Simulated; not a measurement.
## Mg12HCO12F3: geometry relaxation (part 1 of 5)

Mg12HCO12F3 (slab, 29 atoms in the cell), computed with DFT PBE+D3(BJ), scalar-relativistic, plane waves, PAW, no spin polarisation.

The structure derives from an entry of the Crystallography Open Database. The input holds or restrains some coordinates. Forces given for the steps count only the free coordinates. It belongs to a series of runs on one base structure; here: 1 CHF3 a cell, inverted, over a bridge Mg-Mg site. Figures and captions count atoms from 1; the log counts them from 0 in places.

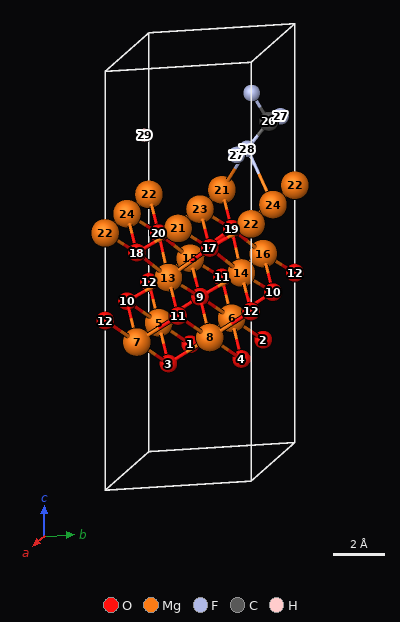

The input geometry (ball-and-stick view of the cell of the calculation, with the vacuum cut short, seen slightly off an axis; atoms are numbered from 1 in the order of the input). An atom can appear more than once, as a periodic image.

**The input**
```yaml
crystal:
  lattice:
    - [5.9506164706, 0.0, 0.0]
    - [-2.9753082353, 5.1533850317, 0.0]
    - [0.0, 0.0, 26.3136225033]
  atoms:
    - { symbol: O, position: [0.1666666667, 0.3333333333, 0.3040250349] }
    - { symbol: O, position: [0.1666666667, 0.8333333333, 0.3040250349] }
    - { symbol: O, position: [0.6666666667, 0.3333333333, 0.3040250349] }
    - { symbol: O, position: [0.6666666667, 0.8333333333, 0.3040250349] }
    - { symbol: Mg, position: [0.3333333333, 0.1666666667, 0.350186087] }
    - { symbol: Mg, position: [0.3333333333, 0.6666666667, 0.350186087] }
    - { symbol: Mg, position: [0.8333333333, 0.1666666667, 0.350186087] }
    - { symbol: Mg, position: [0.8333333333, 0.6666666667, 0.350186087] }
    - { symbol: O, position: [0.5, 0.5, 0.3963471392] }
    - { symbol: O, position: [0.5, 0.0, 0.3963471392] }
    - { symbol: O, position: [0.0, 0.5, 0.3963471392] }
    - { symbol: O, position: [0.0, 0.0, 0.3963471392] }
    - { symbol: Mg, position: [0.6666666667, 0.3333333333, 0.4388983353] }
    - { symbol: Mg, position: [0.6666666667, 0.8333333333, 0.4388983353] }
    - { symbol: Mg, position: [0.1666666667, 0.3333333333, 0.4388983353] }
    - { symbol: Mg, position: [0.1666666667, 0.8333333333, 0.4388983353] }
    - { symbol: O, position: [0.8333333333, 0.6666666667, 0.4905644097] }
    - { symbol: O, position: [0.8333333333, 0.1666666667, 0.4905644097] }
    - { symbol: O, position: [0.3333333333, 0.6666666667, 0.4905644097] }
    - { symbol: O, position: [0.3333333333, 0.1666666667, 0.4905644097] }
    - { symbol: Mg, position: [0.0, 0.5, 0.5336936241] }
    - { symbol: Mg, position: [0.0, 0.0, 0.5336936241] }
    - { symbol: Mg, position: [0.5, 0.5, 0.5336936241] }
    - { symbol: Mg, position: [0.5, 0.0, 0.5336936241] }
    - { symbol: F, position: [0.2185144301, 0.7696829253, 0.6948382935] }
    - { symbol: C, position: [0.2285314593, 0.8903037248, 0.6493485477] }
    - { symbol: F, position: [0.0046153731, 0.903380494, 0.6435150673] }
    - { symbol: F, position: [0.25, 0.75, 0.6096998828] }
    - { symbol: H, position: [0.3991095278, 1.0893184026, 0.6493485477] }
basis:
  ecutwfc: 420
kpoints:
  mp_grid: { grid: [3, 3, 1] }
hamiltonian:
  xc: pbe
  dispersion: d3bj
scf:
  occupations: { method: gaussian, width: 0.05 }
output:
  forces: true
  eigenvalues: true
  write_density: true
  write_potential: true
  elf: true
  volumetric_format: npy
relax:
  adjacent_minimum: "off"
  f_tol: 0.04
  max_steps: 100
  constraints: [{ sites: [0, 1, 2, 3, 4, 5, 6, 7, 8, 9, 10, 11] }]
efield:
  axis: 3
  dipole_correction: true
  ramp_width: 0.04
```

Launched with:
```bash
dft run input.yaml --threads 4 --pin off --max-ram 10240MiB --backend cpu --events-out ev --progress --plain --runs-dir out
```

**The program's output**
```
Engine: dft, aarch64-unknown-linux-gnu
Pseudopotentials: kind: paw
Pseudopotential: O, paw, valence charge 6, recommended cutoff 420 eV (normal), O.paw
Pseudopotential: Mg, paw, valence charge 10, recommended cutoff 420 eV (normal), Mg.paw
Pseudopotential: F, paw, valence charge 7, recommended cutoff 420 eV (normal), F.paw
Pseudopotential: C, paw, valence charge 4, recommended cutoff 420 eV (normal), C.paw
Pseudopotential: H, paw, valence charge 1, recommended cutoff 420 eV (normal), H.paw
Functional definition: PBE
  parameter kappa = 0.804
  parameter beta = 0.06672455060314922
  exchange = pbe_x(kappa = kappa, mu = beta*pi^2/3)
  correlation = pbe_c(beta = beta)
Crystal: 29 atoms, lattice volume = 806.929 Å³
Basis set: ecut = 420 eV, 15723 PW (Γ), exchange–correlation on 80×80×360 points (8 copies of the dense FFT grid, shifted against one another)
Bands: 138, of which v1, the nominal top of the filled ones, is band 109 counted from 1 (108 counted from 0)
Symmetry: 1 space group operations
Space group: P1 (ITA 1), of the structure as read, at distance tolerance 9.3e-5 Å
k-points: 5 of 9 (time reversal used)
Non-local potential: O, projectors of the file, l = 0: 2, l = 1: 2, l = 2: 1
Non-local potential: Mg, projectors of the file, l = 0: 3, l = 1: 2, l = 2: 1
Non-local potential: F, projectors of the file, l = 0: 2, l = 1: 2, l = 2: 1
Non-local potential: C, projectors of the file, l = 0: 2, l = 1: 2, l = 2: 1
Non-local potential: H, projectors of the file, l = 0: 2, l = 1: 1
PAW form: soft (Blöchl's): semilocal exchange-correlation on the pseudo side does not see the compensation charge
PAW one-centre angular grid: O, 110 points (default); XC on 64 Gauss nodes
PAW one-centre angular grid: Mg, 110 points (default); XC on 64 Gauss nodes
PAW one-centre angular grid: F, 110 points (default); XC on 64 Gauss nodes
PAW one-centre angular grid: C, 110 points (default); XC on 64 Gauss nodes
PAW one-centre angular grid: H, 110 points (default); XC on 64 Gauss nodes
Initial density: superposition of atomic densities (neutral atoms: chi_scale 0, normalization atom), corrected by the library's trained network
Initial wavefunctions: pseudopotential atomic-orbital guess
Functional: x = pbe(κ = 0.804, μ = 0.2195149727645171), c = pbe(β = 0.06672455060314922)
SCF iter   1: F=—  HF=-32604.571496 eV  |F-HF|=—  |Δ(HF+E_count)|=         —  Δρ=2.07e-2  dr2=4.48e1  ethr=1.77e-3  p=0.655 e·Å  D=1.47e-1 V/Å  ΔV_dip=-3.86 eV  dr2_dipole=1.89e1  V_vac-E_F(+/−)=5.72/9.58 eV  ⟨swp⟩=9.0  Hψ=3487  notcnv=0  defer=83
efield: sawtooth ramp at fractional position 0.9794 (placed from the atoms, in the widest stretch of the axis that holds none; the zero of the levels goes with the place), width 0.0400; the density the first Hamiltonian is built on has a dipole p = 0.655 e·Å; the dipole correction subtracts the counter field D = 1.47e-1 V/Å, which shifts the + side's vacuum level by -3.86 eV against the − side's; the planar-averaged density in the ramp window peaks in size at 1.9e-5 e/Å³
preconditioner: auto → LDOS  [insulator: Δε(μ)=0.258 eV  Ē_g=13.293 eV  σ=0.050 eV  W_gap=0.83  n_scr=138 (ndim 8)  ℏωp=14.1 eV  f_vac=0.593  D(μ)=9.54/eV (n_scr^D=54)  ε∞_Penn≈2.1  β→1.0]
SCF iter   2: F=—  HF=-32659.129676 eV  |F-HF|=—  |Δ(HF+E_count)|=    5.46e1  Δρ=2.06e-1  dr2=5.16e3  ethr=1.77e-3  p=2.394 e·Å  D=5.37e-1 V/Å  ΔV_dip=-14.13 eV  dr2_dipole=3.96e3  V_vac-E_F(+/−)=-2.10/12.03 eV  ⟨swp⟩=5.0  Hψ=1408  notcnv=0  defer=116  recentre
SCF iter   3: F=—  HF=-32604.083766 eV  |F-HF|=—  |Δ(HF+E_count)|=    5.50e1  Δρ=1.60e-2  dr2=2.87e1  ethr=1.77e-3  p=0.694 e·Å  D=1.56e-1 V/Å  ΔV_dip=-4.09 eV  dr2_dipole=1.25e1  V_vac-E_F(+/−)=5.65/9.74 eV  ⟨swp⟩=4.0  Hψ=1157  notcnv=0  defer=100
SCF iter   4: F=—  HF=-32603.549113 eV  |F-HF|=—  |Δ(HF+E_count)|=   5.35e-1  Δρ=9.02e-3  dr2=9.80e0  ethr=1.77e-3  p=0.642 e·Å  D=1.44e-1 V/Å  ΔV_dip=-3.79 eV  dr2_dipole=5.04e0  V_vac-E_F(+/−)=6.04/9.83 eV  ⟨swp⟩=2.0  Hψ=803  notcnv=0  defer=108
SCF iter   5: F=—  HF=-32603.703195 eV  |F-HF|=—  |Δ(HF+E_count)|=   1.54e-1  Δρ=1.38e-2  dr2=1.20e1  ethr=1.77e-3  p=0.643 e·Å  D=1.44e-1 V/Å  ΔV_dip=-3.80 eV  dr2_dipole=2.79e0  V_vac-E_F(+/−)=6.19/9.99 eV  ⟨swp⟩=1.8  Hψ=851  notcnv=0  defer=106
SCF iter   6: F=—  HF=-32603.433239 eV  |F-HF|=—  |Δ(HF+E_count)|=   2.70e-1  Δρ=1.18e-2  dr2=8.64e0  ethr=1.77e-3  p=0.663 e·Å  D=1.49e-1 V/Å  ΔV_dip=-3.91 eV  dr2_dipole=1.99e0  V_vac-E_F(+/−)=6.07/9.99 eV  ⟨swp⟩=1.8  Hψ=673  notcnv=0  defer=106
SCF iter   7: F=—  HF=-32603.482897 eV  |F-HF|=—  |Δ(HF+E_count)|=   4.97e-2  Δρ=9.28e-3  dr2=9.62e0  ethr=1.77e-3  p=0.689 e·Å  D=1.54e-1 V/Å  ΔV_dip=-4.07 eV  dr2_dipole=4.81e0  V_vac-E_F(+/−)=5.81/9.87 eV  ⟨swp⟩=1.8  Hψ=868  notcnv=0  defer=100
SCF iter   8: F=—  HF=-32603.338833 eV  |F-HF|=—  |Δ(HF+E_count)|=   1.44e-1  Δρ=2.29e-3  dr2=6.89e-1  ethr=1.77e-3  p=0.708 e·Å  D=1.59e-1 V/Å  ΔV_dip=-4.18 eV  dr2_dipole=5.56e-1  V_vac-E_F(+/−)=5.78/9.96 eV  ⟨swp⟩=1.2  Hψ=624  notcnv=0  defer=100
SCF iter   9: F=—  HF=-32603.510946 eV  |F-HF|=—  |Δ(HF+E_count)|=   1.72e-1  Δρ=1.28e-2  dr2=1.12e1  ethr=3.16e-4  p=0.725 e·Å  D=1.63e-1 V/Å  ΔV_dip=-4.28 eV  dr2_dipole=2.92e0  V_vac-E_F(+/−)=5.76/10.04 eV  ⟨swp⟩=2.4  Hψ=1053  notcnv=0  defer=109  recentre
SCF iter  10: F=—  HF=-32603.311137 eV  |F-HF|=—  |Δ(HF+E_count)|=   2.00e-1  Δρ=2.59e-3  dr2=8.60e-1  ethr=3.16e-4  p=0.758 e·Å  D=1.70e-1 V/Å  ΔV_dip=-4.47 eV  dr2_dipole=6.26e-1  V_vac-E_F(+/−)=5.48/9.96 eV  ⟨swp⟩=2.0  Hψ=720  notcnv=0  defer=109
SCF iter  11: F=—  HF=-32603.244563 eV  |F-HF|=—  |Δ(HF+E_count)|=   6.66e-2  Δρ=3.31e-3  dr2=1.06e0  ethr=3.16e-4  p=0.966 e·Å  D=2.17e-1 V/Å  ΔV_dip=-5.70 eV  dr2_dipole=5.48e-1  V_vac-E_F(+/−)=4.30/10.00 eV  ⟨swp⟩=2.2  Hψ=922  notcnv=0  defer=116
SCF iter  12: F=—  HF=-32603.281254 eV  |F-HF|=—  |Δ(HF+E_count)|=   3.67e-2  Δρ=9.87e-3  dr2=8.02e0  ethr=3.16e-4  p=1.151 e·Å  D=2.58e-1 V/Å  ΔV_dip=-6.79 eV  dr2_dipole=3.05e0  V_vac-E_F(+/−)=3.32/10.11 eV  ⟨swp⟩=3.0  Hψ=643  notcnv=0  defer=116  recentre
SCF iter  13: F=—  HF=-32603.228359 eV  |F-HF|=—  |Δ(HF+E_count)|=   5.29e-2  Δρ=3.41e-4  dr2=3.04e-3  ethr=3.16e-4  p=1.128 e·Å  D=2.53e-1 V/Å  ΔV_dip=-6.66 eV  dr2_dipole=1.18e-3  V_vac-E_F(+/−)=3.40/10.06 eV  ⟨swp⟩=1.6  Hψ=800  notcnv=0  defer=116
SCF iter  14: F=—  HF=-32603.228613 eV  |F-HF|=—  |Δ(HF+E_count)|=   2.54e-4  Δρ=3.39e-4  dr2=6.42e-3  ethr=1.39e-6  p=1.135 e·Å  D=2.55e-1 V/Å  ΔV_dip=-6.70 eV  dr2_dipole=2.30e-3  V_vac-E_F(+/−)=3.37/10.07 eV  ⟨swp⟩=2.2  Hψ=823  notcnv=0  defer=116
SCF iter  15: F=—  HF=-32603.228623 eV  |F-HF|=—  |Δ(HF+E_count)|=   1.05e-5  Δρ=2.79e-4  dr2=4.90e-3  ethr=1.39e-6  p=1.137 e·Å  D=2.55e-1 V/Å  ΔV_dip=-6.71 eV  dr2_dipole=1.76e-3  V_vac-E_F(+/−)=3.36/10.07 eV  ⟨swp⟩=1.0  Hψ=571  notcnv=0  defer=116
SCF iter  16: F=—  HF=-32603.228607 eV  |F-HF|=—  |Δ(HF+E_count)|=   1.58e-5  Δρ=9.99e-5  dr2=3.41e-4  ethr=1.39e-6  p=1.136 e·Å  D=2.55e-1 V/Å  ΔV_dip=-6.70 eV  dr2_dipole=9.00e-5  V_vac-E_F(+/−)=3.36/10.07 eV  ⟨swp⟩=1.0  Hψ=571  notcnv=0  defer=116
SCF iter  17: F=-32603.228620 eV  HF=-32603.228619 eV  |F-HF|=9.54e-7  |Δ(HF+E_count)|=   1.17e-5  Δρ=3.76e-5  dr2=2.13e-5  ethr=1.83e-8  p=1.136 e·Å  D=2.55e-1 V/Å  ΔV_dip=-6.70 eV  dr2_dipole=1.91e-6  V_vac-E_F(+/−)=3.36/10.07 eV  ⟨swp⟩=29.6  Hψ=8705  notcnv=0
SCF 1 converged in 17 iterations: F = -32603.228620 eV  dr2 = 2.13e-5
  greatest PAW one-centre occupation: 1.000 electrons in one spin orbital (limit 2), on the Mg atom at site 15 (counted from 0), in its partial waves of l = 0
relax step   1: F+E_penalty+E_count = -32603.22861986 eV  Δ(F+E_penalty+E_count) = +0.000e0 eV  max|allowed force component| = 1.767e0 eV/Å  Δτ_max = 0.0000 Å  (17 SCF iters, dr2 threshold 4.00e-5 eV, accepted)
Initial density: handed on by an earlier stage of this run
Initial wavefunctions: those handed on with the density
iter 1 solved again at ethr=1.05e-3 eV; its pass at ethr=3.10e-3 eV (dr2=2.29e0 eV) is discarded
SCF iter   1: F=—  HF=-32603.579442 eV  |F-HF|=—  |Δ(HF+E_count)|=         —  Δρ=1.69e-2  dr2=2.32e0  ethr=1.05e-3  p=1.136 e·Å  D=2.55e-1 V/Å  ΔV_dip=-6.70 eV  dr2_dipole=7.39e-1  V_vac-E_F(+/−)=3.39/10.09 eV  ⟨swp⟩=1.2  Hψ=2336  notcnv=0  defer=104
efield: sawtooth ramp at fractional position 0.9794 (handed on by an earlier solve), width 0.0400; the density the first Hamiltonian is built on has a dipole p = 1.136 e·Å; the dipole correction subtracts the counter field D = 2.55e-1 V/Å, which shifts the + side's vacuum level by -6.70 eV against the − side's; the planar-averaged density in the ramp window peaks in size at 5.9e-6 e/Å³
preconditioner: auto → LDOS  [metal: Δε(μ)=0.029 eV  Ē_g=12.730 eV  σ=0.050 eV  W_gap=0.30  n_scr=138 (ndim 8)  ℏωp=14.1 eV  f_vac=0.590  D(μ)=28.99/eV (n_scr^D=242)  β→1.0]
SCF iter   2: F=—  HF=-32603.542099 eV  |F-HF|=—  |Δ(HF+E_count)|=   3.73e-2  Δρ=5.02e-3  dr2=1.36e-1  ethr=1.05e-3  p=1.134 e·Å  D=2.54e-1 V/Å  ΔV_dip=-6.69 eV  dr2_dipole=1.95e-2  V_vac-E_F(+/−)=3.39/10.08 eV  ⟨swp⟩=2.8  Hψ=919  notcnv=0  defer=104
SCF iter   3: F=—  HF=-32603.549360 eV  |F-HF|=—  |Δ(HF+E_count)|=   7.26e-3  Δρ=3.31e-3  dr2=5.18e-2  ethr=6.24e-5  p=1.145 e·Å  D=2.57e-1 V/Å  ΔV_dip=-6.76 eV  dr2_dipole=1.03e-7  V_vac-E_F(+/−)=3.31/10.07 eV  ⟨swp⟩=3.0  Hψ=1357  notcnv=0  defer=114
SCF iter   4: F=—  HF=-32603.536588 eV  |F-HF|=—  |Δ(HF+E_count)|=   1.28e-2  Δρ=5.89e-4  dr2=5.80e-3  ethr=2.37e-5  p=1.140 e·Å  D=2.56e-1 V/Å  ΔV_dip=-6.73 eV  dr2_dipole=1.51e-4  V_vac-E_F(+/−)=3.35/10.07 eV  ⟨swp⟩=2.8  Hψ=976  notcnv=0  defer=114
SCF iter   5: F=—  HF=-32603.537351 eV  |F-HF|=—  |Δ(HF+E_count)|=   7.63e-4  Δρ=4.73e-4  dr2=3.81e-3  ethr=2.66e-6  p=1.136 e·Å  D=2.55e-1 V/Å  ΔV_dip=-6.70 eV  dr2_dipole=7.95e-5  V_vac-E_F(+/−)=3.37/10.07 eV  ⟨swp⟩=2.2  Hψ=917  notcnv=0  defer=114
SCF iter   6: F=—  HF=-32603.537313 eV  |F-HF|=—  |Δ(HF+E_count)|=   3.82e-5  Δρ=4.21e-4  dr2=2.35e-3  ethr=1.75e-6  p=1.131 e·Å  D=2.54e-1 V/Å  ΔV_dip=-6.67 eV  dr2_dipole=3.47e-5  V_vac-E_F(+/−)=3.40/10.07 eV  ⟨swp⟩=2.2  Hψ=966  notcnv=0  defer=114
SCF iter   7: F=—  HF=-32603.537214 eV  |F-HF|=—  |Δ(HF+E_count)|=   9.88e-5  Δρ=1.11e-4  dr2=2.57e-4  ethr=1.08e-6  p=1.125 e·Å  D=2.52e-1 V/Å  ΔV_dip=-6.64 eV  dr2_dipole=5.86e-6  V_vac-E_F(+/−)=3.43/10.07 eV  ⟨swp⟩=2.2  Hψ=1043  notcnv=0  defer=114
SCF iter   8: F=-32603.537236 eV  HF=-32603.537243 eV  |F-HF|=6.78e-6  |Δ(HF+E_count)|=   2.85e-5  Δρ=5.93e-5  dr2=4.10e-5  ethr=4.59e-8  p=1.123 e·Å  D=2.52e-1 V/Å  ΔV_dip=-6.63 eV  dr2_dipole=4.94e-6  V_vac-E_F(+/−)=3.45/10.07 eV  ⟨swp⟩=26.8  Hψ=7940  notcnv=0
SCF 2 converged in 8 iterations: F = -32603.537236 eV  dr2 = 4.10e-5
[... from here on the iterations of each SCF are left out, up to the last one ...]
relax step   2: F+E_penalty+E_count = -32603.53723596 eV  Δ(F+E_penalty+E_count) = -3.086e-1 eV  max|allowed force component| = 8.691e-1 eV/Å  Δτ_max = 0.1947 Å  (8 SCF iters, dr2 threshold 1.00e-4 eV, accepted)
[... from here on the SCF iterations and repeated set-up lines of each step are left out, up to the last step ...]
SCF 3 converged in 8 iterations: F = -32603.657760 eV  dr2 = 1.83e-5
relax step   3: F+E_penalty+E_count = -32603.65776010 eV  Δ(F+E_penalty+E_count) = -1.205e-1 eV  max|allowed force component| = 2.325e-1 eV/Å  Δτ_max = 0.1913 Å  (8 SCF iters, dr2 threshold 4.72e-5 eV, accepted)
SCF 4 converged in 12 iterations: F = -32603.705531 eV  dr2 = 3.89e-7
relax step   4: F+E_penalty+E_count = -32603.70553134 eV  Δ(F+E_penalty+E_count) = -4.777e-2 eV  max|allowed force component| = 2.307e-1 eV/Å  Δτ_max = 0.1904 Å  (12 SCF iters, dr2 threshold 3.87e-6 eV, accepted)
SCF 5 converged in 12 iterations: F = -32603.748476 eV  dr2 = 1.71e-6
relax step   5: F+E_penalty+E_count = -32603.74847622 eV  Δ(F+E_penalty+E_count) = -4.294e-2 eV  max|allowed force component| = 3.086e-1 eV/Å  Δτ_max = 0.1939 Å  (12 SCF iters, dr2 threshold 3.81e-6 eV, accepted)
SCF 6 converged in 9 iterations: F = -32603.805980 eV  dr2 = 4.66e-5
relax step   6: F+E_penalty+E_count = -32603.80597990 eV  Δ(F+E_penalty+E_count) = -5.750e-2 eV  max|allowed force component| = 4.017e-1 eV/Å  Δτ_max = 0.1956 Å  (9 SCF iters, dr2 threshold 9.38e-5 eV, accepted)
SCF 7 converged in 8 iterations: F = -32603.857044 eV  dr2 = 5.52e-5
relax step   7: F+E_penalty+E_count = -32603.85704433 eV  Δ(F+E_penalty+E_count) = -5.106e-2 eV  max|allowed force component| = 5.461e-1 eV/Å  Δτ_max = 0.1950 Å  (8 SCF iters, dr2 threshold 1.00e-4 eV, accepted)
SCF 8 converged in 8 iterations: F = -32603.888721 eV  dr2 = 2.84e-5
relax step   8: F+E_penalty+E_count = -32603.88872055 eV  Δ(F+E_penalty+E_count) = -3.168e-2 eV  max|allowed force component| = 3.419e-1 eV/Å  Δτ_max = 0.1947 Å  (8 SCF iters, dr2 threshold 1.00e-4 eV, accepted)
SCF 9 converged in 8 iterations: F = -32603.906795 eV  dr2 = 3.40e-5
relax step   9: F+E_penalty+E_count = -32603.90679502 eV  Δ(F+E_penalty+E_count) = -1.807e-2 eV  max|allowed force component| = 2.022e-1 eV/Å  Δτ_max = 0.2000 Å  (8 SCF iters, dr2 threshold 4.58e-5 eV, accepted)
SCF 10 converged in 9 iterations: F = -32603.911302 eV  dr2 = 4.24e-6
relax step  10: F+E_penalty+E_count = -32603.91130188 eV  Δ(F+E_penalty+E_count) = -4.507e-3 eV  max|allowed force component| = 1.975e-1 eV/Å  Δτ_max = 0.1631 Å  (9 SCF iters, dr2 threshold 1.43e-5 eV, accepted)
SCF 11 converged in 9 iterations: F = -32603.915639 eV  dr2 = 6.55e-6
relax step  11: F+E_penalty+E_count = -32603.91563938 eV  Δ(F+E_penalty+E_count) = -4.338e-3 eV  max|allowed force component| = 8.380e-2 eV/Å  Δτ_max = 0.0869 Å  (9 SCF iters, dr2 threshold 1.36e-5 eV, accepted)
SCF 12 converged in 11 iterations: F = -32603.916728 eV  dr2 = 6.07e-8
relax step  12: F+E_penalty+E_count = -32603.91672773 eV  Δ(F+E_penalty+E_count) = -1.088e-3 eV  max|allowed force component| = 5.596e-3 eV/Å  Δτ_max = 0.0571 Å  (11 SCF iters, accepted)
SCF 13 converged in 12 iterations: F = -32603.915459 eV  dr2 = 5.91e-8
relax step  13: F+E_penalty+E_count = -32603.91545895 eV  Δ(F+E_penalty+E_count) = +1.269e-3 eV  max|allowed force component| = 2.711e-1 eV/Å  Δτ_max = 0.1282 Å  (12 SCF iters, rejected (line search))
SCF 14 converged in 10 iterations: F = -32603.917337 eV  dr2 = 3.43e-8
relax step  14: F+E_penalty+E_count = -32603.91733700 eV  Δ(F+E_penalty+E_count) = -6.093e-4 eV  max|allowed force component| = 2.719e-2 eV/Å  Δτ_max = 0.0625 Å  (10 SCF iters, accepted)
SCF 15 converged in 9 iterations: F = -32603.917492 eV  dr2 = 7.48e-8
relax step  15: F+E_penalty+E_count = -32603.91749169 eV  Δ(F+E_penalty+E_count) = -1.547e-4 eV  max|allowed force component| = 1.038e-1 eV/Å  Δτ_max = 0.0674 Å  (9 SCF iters, accepted)
SCF 16 converged in 4 iterations: F = -32603.917831 eV  dr2 = 2.55e-6
relax step  16: F+E_penalty+E_count = -32603.91783106 eV  Δ(F+E_penalty+E_count) = -3.394e-4 eV  max|allowed force component| = 4.873e-2 eV/Å  Δτ_max = 0.0073 Å  (4 SCF iters, dr2 threshold 1.08e-5 eV, accepted)
```

The PBE+D3(BJ) relaxation behind this (29 atoms in its input) took 6.3 min (wall time) on 4 threads of Arm Neoverse V2, with a peak memory of 2.3 GiB. The host was shared with other jobs. The program was a development build.
